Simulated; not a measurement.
**BS (doublet): correlated methods under varied settings at distance B1–S2 = 5.451 Å**

What do other methods and options give for BS (doublet) at this geometry, and how long do they take?

Program: an electronic-structure code, Gaussian basis. Level of theory: the settings change from run to run. These are calculated values, not measurements.

25 further runs of the same task are left out: 2 for a known fault of the program, 14 that didn't finish, 9 set aside as unsound or not needed.

### Step 1. What is computed

The geometry derives from a PBE0/def2-TZVP stationary point (not a proven minimum). One bond is set to the value named and the two fragments are kept rigid.

2 atoms, charge 0, spin multiplicity 2.

Atoms are counted from 1 here; the program's logs count them from 0.

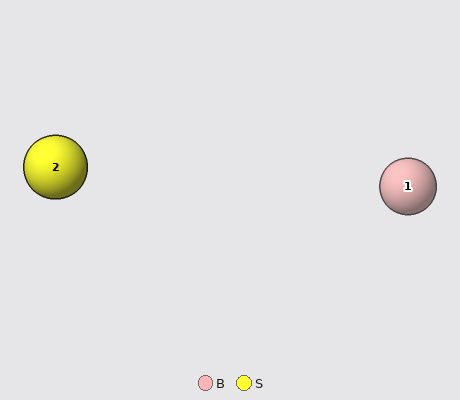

The structure; boron pink, sulfur yellow; atoms are numbered from 1 in the order of the file.

### Step 2. MRCISD+Q(3,3)/def2-SVP

File in.yaml:

```yaml
crystal:
  periodic: [false, false, false]
  atoms:
    - {symbol: B, position_ang: [0.000000, 0.000000, 0.000000]}
    - {symbol: S, position_ang: [0.000000, 0.000000, 5.451000]}
basis:
  gaussian: {orbitals: def2-SVP}
magnetization: {spin_polarized: false, initial_magnetization: 1}
correlation: {method: fic_mrcisd_q, electrons: valence, active_space: {window: {electrons: 3, orbitals: 3}}}
scf: {lower_state_search: off}
```

The run is started by

```bash
$ dft run in.yaml --threads 1 --pin off --events-out ev --progress --plain --max-ram 2393MiB
```

The log of the run (excerpt; [...] marks lines left out):

```text
Functional definition: HF
  name "HF"
  cite "Fock, Z. Phys. 61, 126 (1930) doi:10.1007/BF01340294"
  parent pbe
[...]
302 factors; integrals over basis functions are off by at most 1.5e-4 eV
[...]
mean field -11477.21502619 eV, -421.7798726769 hartree, gradient 1.1e-6 eV, S^2 0.750000; 0 other end points of the search recorded, 0 dependent functions left out
reference -11477.21502619 eV, -421.7798726769 hartree; 11, 10 occupied and 21, 22 virtual orbitals, 302 factors
state -11479.40528022 eV, -421.8603630276 hartree
contracted CI cycle   1: correlation 0.00000000 eV, 0.0000000000 hartree, residual 1.47e1 eV
contracted CI cycle   2: correlation -4.05153700 eV, -0.1488912387 hartree, residual 1.95e0 eV
contracted CI cycle   3: correlation -4.16297635 eV, -0.1529865592 hartree, residual 5.07e-1 eV
contracted CI cycle   4: correlation -4.17015151 eV, -0.1532502413 hartree, residual 1.02e-1 eV
contracted CI cycle   5: correlation -4.17038605 eV, -0.1532588605 hartree, residual 1.46e-2 eV
contracted CI cycle   6: correlation -4.17039023 eV, -0.1532590142 hartree, residual 3.60e-3 eV
contracted CI cycle   7: correlation -4.17039053 eV, -0.1532590250 hartree, residual 1.32e-3 eV
state -11479.40528022 eV, -421.8603630276 hartree; corrected -11483.99799919 eV, -422.0291423367 hartree
Total energy: -11483.99799919 eV, -422.0291423367 hartree
Checks for a lower state left out: stability, starts, cluster_reference, orbital_swaps, neighbouring_geometries, increment
```

Run time: 0.3 s. Hardware: 1 thread of Arm Neoverse V2, shared host.

From the report: 5 determinants; active occupations 1.00, 1.00, 1.00.

### Step 3. MP2 on ROHF/6-31G

File in.yaml:

```yaml
crystal:
  periodic: [false, false, false]
  atoms:
    - {symbol: B, position_ang: [0.000000, 0.000000, 0.000000]}
    - {symbol: S, position_ang: [0.000000, 0.000000, 5.451000]}
basis:
  gaussian: {orbitals: 6-31G}
magnetization: {spin_polarized: false, initial_magnetization: 1}
correlation: {method: mp2, electrons: outside_noble_gas}
accuracy: high
scf: {lower_state_search: full}
```

Same command.

The log of the run (excerpt; [...] marks lines left out):

```text
Functional definition: HF
  name "HF"
  cite "Fock, Z. Phys. 61, 126 (1930) doi:10.1007/BF01340294"
  parent pbe
[...]
417 factors; integrals over basis functions are off by at most 3.1e-9 eV
[...]
mean field -11480.79206927 eV, -421.9113265851 hartree, gradient 7.6e-9 eV, S^2 0.750000; 29 other end points of the search recorded, 0 dependent functions left out
[...]
unrestricted determinant -11482.96155995 eV, -421.9910538972 hartree, S^2 1.7518
6 core orbitals not correlated: weight in the atoms' cores, before any rotation towards them, 1.000 or more for the frozen orbitals, at most 0.000 for the correlated occupied ones
reference -11480.79206927 eV, -421.9113265851 hartree; 5, 4 occupied and 11, 12 virtual orbitals, 417 factors
second order -1.39058015 eV of doubles, -0.00213054 eV of singles
WARN: the method's energy lies above the unrestricted determinant's, so it is not that of the lowest state
Total energy: -11482.18477995 eV, -421.9625077588 hartree
```

Run time: 0.87 s. Hardware: 1 thread of Arm Neoverse V2, shared host.

The report marks this result as in doubt.

### Step 4. MRCISD+Q(1,3)/6-31G

Edit in.yaml of step 3 so:

```diff
@@ -8,4 +8,2 @@
 magnetization: {spin_polarized: false, initial_magnetization: 1}
-correlation: {method: mp2, electrons: outside_noble_gas}
-accuracy: high
-scf: {lower_state_search: full}
+correlation: {method: fic_mrcisd_q, electrons: valence, active_space: {window: {electrons: 1, orbitals: 3}}}
```

The command is unchanged.

The log of the run (excerpt; [...] marks lines left out):

```text
Functional definition: HF
  name "HF"
  cite "Fock, Z. Phys. 61, 126 (1930) doi:10.1007/BF01340294"
  parent pbe
[...]
266 factors; integrals over basis functions are off by at most 2.1e-4 eV
[...]
mean field -11480.79206553 eV, -421.9113264480 hartree, gradient 4.5e-7 eV, S^2 0.750000; 23 other end points of the search recorded, 0 dependent functions left out
reference -11480.79206553 eV, -421.9113264480 hartree; 11, 10 occupied and 11, 12 virtual orbitals, 266 factors
state -11480.79206553 eV, -421.9113264480 hartree
contracted CI cycle   1: correlation 0.00000000 eV, 0.0000000000 hartree, residual 8.11e0 eV
contracted CI cycle   2: correlation -1.93199152 eV, -0.0709993789 hartree, residual 2.13e0 eV
contracted CI cycle   3: correlation -2.09637293 eV, -0.0770402841 hartree, residual 6.88e-1 eV
contracted CI cycle   4: correlation -2.12288245 eV, -0.0780144912 hartree, residual 4.89e-1 eV
[...]
contracted CI cycle 293: correlation 3.70654427 eV, 0.1362129894 hartree, residual 1.16e1 eV
contracted CI cycle 294: correlation -4.32576836 eV, -0.1589690551 hartree, residual 9.34e-2 eV
contracted CI cycle 295: correlation 3.70654427 eV, 0.1362129894 hartree, residual 1.16e1 eV
contracted CI cycle 296: correlation -4.32576836 eV, -0.1589690551 hartree, residual 9.34e-2 eV
contracted CI cycle 297: correlation 3.70654427 eV, 0.1362129894 hartree, residual 1.16e1 eV
contracted CI cycle 298: correlation -4.32576836 eV, -0.1589690551 hartree, residual 9.34e-2 eV
contracted CI cycle 299: correlation 3.70654427 eV, 0.1362129894 hartree, residual 1.16e1 eV
contracted CI cycle 300: correlation -4.32576836 eV, -0.1589690551 hartree, residual 9.34e-2 eV
state -11479.11297243 eV, -421.8496209145 hartree; corrected -11488.09641276 eV, -422.1797562575 hartree
state -11480.79206553 eV, -421.9113264480 hartree; corrected -11483.25517114 eV, -422.0018439095 hartree
WARN: 2 active orbitals are nearly empty or full. The corrections depend on them more than the energy does, and are more stable in an active space without them
Total energy: -11483.25517114 eV, -422.0018439095 hartree
```

It took 3.7 s on 1 thread of Arm Neoverse V2, shared host.

From the report: 2 determinants; active occupations 1.00, 0.00, 0.00. The report marks this result as in doubt.

### Step 5. BCCD on UHF/6-31G

File in.yaml:

```yaml
crystal:
  periodic: [false, false, false]
  atoms:
    - {symbol: B, position_ang: [0.000000, 0.000000, 0.000000]}
    - {symbol: S, position_ang: [0.000000, 0.000000, 5.451000]}
basis:
  gaussian: {orbitals: 6-31G}
magnetization: {spin_polarized: true, initial_magnetization: 1}
correlation: {method: bccd, electrons: outside_noble_gas}
```

Same command.

The log of the run (excerpt; [...] marks lines left out):

```text
Functional definition: HF
  name "HF"
  cite "Fock, Z. Phys. 61, 126 (1930) doi:10.1007/BF01340294"
  parent pbe
[...]
266 factors; integrals over basis functions are off by at most 2.1e-4 eV
[...]
mean field -11482.96236486 eV, -421.9910834772 hartree, gradient 1.3e-6 eV, S^2 1.751587; 42 other end points of the search recorded, 0 dependent functions left out
determinant -11482.96236486 eV, -421.9910834772 hartree, with singles and doubles -11484.72573245 eV, -422.0558860410 hartree
determinant -11482.96155405 eV, -421.9910536805 hartree, with singles and doubles -11484.72446858 eV, -422.0558395945 hartree
determinant -11482.95698961 eV, -421.9908859402 hartree, with singles and doubles -11484.71987353 eV, -422.0556707294 hartree
determinant -11482.95532435 eV, -421.9908247431 hartree, with singles and doubles -11484.71821963 eV, -422.0556099499 hartree
[...]
determinant -11482.21687613 eV, -421.9636872717 hartree, with singles and doubles -11484.57532008 eV, -422.0503584881 hartree
determinant -11482.21685413 eV, -421.9636864631 hartree, with singles and doubles -11484.57530541 eV, -422.0503579492 hartree
determinant -11482.21683776 eV, -421.9636858617 hartree, with singles and doubles -11484.57530428 eV, -422.0503579075 hartree
determinant -11482.21332087 eV, -421.9635566182 hartree, with singles and doubles -11484.57201162 eV, -422.0502369046 hartree
6 core orbitals not correlated: weight in the atoms' cores, before any rotation towards them, 1.000 or more for the frozen orbitals, at most 0.000 for the correlated occupied ones
reference -11482.96236486 eV, -421.9910834772 hartree; 5, 4 occupied and 11, 12 virtual orbitals, 266 factors
second order -1.10494204 eV of doubles, -0.00000000 eV of singles
cycle   1  -1.76332203 eV  change    4.5e-4 eV  update   1.9e-3
[...]
cycle   5  -1.76277966 eV  change   -6.1e-6 eV  update   7.6e-6
Total energy: -11484.72514452 eV, -422.0558644349 hartree
```

Wall time 4.1 s (1 thread of Arm Neoverse V2, shared host).

From the report: ⟨S²⟩ of the determinant 1.752 (pure doublet: 0.75); correlation -1.7628 eV; largest double amplitude 0.15. The determinant is far from a pure spin state, so its energy mixes those of several spin states (harmless only where they are near-degenerate, as at dissociation).

### Step 6. NEVPT2(3,5)/cc-pVDZ

File in.yaml:

```yaml
crystal:
  periodic: [false, false, false]
  atoms:
    - {symbol: B, position_ang: [0.000000, 0.000000, 0.000000]}
    - {symbol: S, position_ang: [0.000000, 0.000000, 5.451000]}
basis:
  gaussian: {orbitals: cc-pVDZ}
magnetization: {spin_polarized: false, initial_magnetization: 1}
correlation: {method: sc_nevpt2, electrons: outside_noble_gas, active_space: {window: {electrons: 3, orbitals: 5}}}
accuracy: high
scf: {lower_state_search: off}
output: {forces: true}
```

The command is unchanged.

The log of the run (excerpt; [...] marks lines left out):

```text
Functional definition: HF
  name "HF"
  cite "Fock, Z. Phys. 61, 126 (1930) doi:10.1007/BF01340294"
  parent pbe
[...]
541 factors; integrals over basis functions are off by at most 3.4e-9 eV
[...]
mean field -11481.57126020 eV, -421.9399613238 hartree, gradient 6.5e-8 eV, S^2 0.750000; 0 other end points of the search recorded, 0 dependent functions left out
reference -11481.57126020 eV, -421.9399613238 hartree; 11, 10 occupied and 21, 22 virtual orbitals, 541 factors
state -11483.87216509 eV, -422.0245180188 hartree
state -11483.87216509 eV, -422.0245180188 hartree; corrected -11487.29861797 eV, -422.1504378396 hartree
[...]
Total energy: -11487.29861797 eV, -422.1504378396 hartree
Atom 0 at     0.000000     0.000000     0.000000 Å, force    -0.000000     0.000000     0.009180 eV/Å
Atom 1 at     0.000000     0.000000     5.451000 Å, force     0.000000    -0.000000    -0.009180 eV/Å
Dipole moment:    -0.000000     0.000000     0.007830 e Å
Checks for a lower state left out: stability, starts, cluster_reference, orbital_swaps, neighbouring_geometries, increment
```

Run time: 0.99 s. Hardware: 1 thread of Arm Neoverse V2, shared host.

From the report: 13 determinants; active occupations 1.00, 1.00, 1.00, 0.00, 0.00.

(Continued in part 2 of 2.)
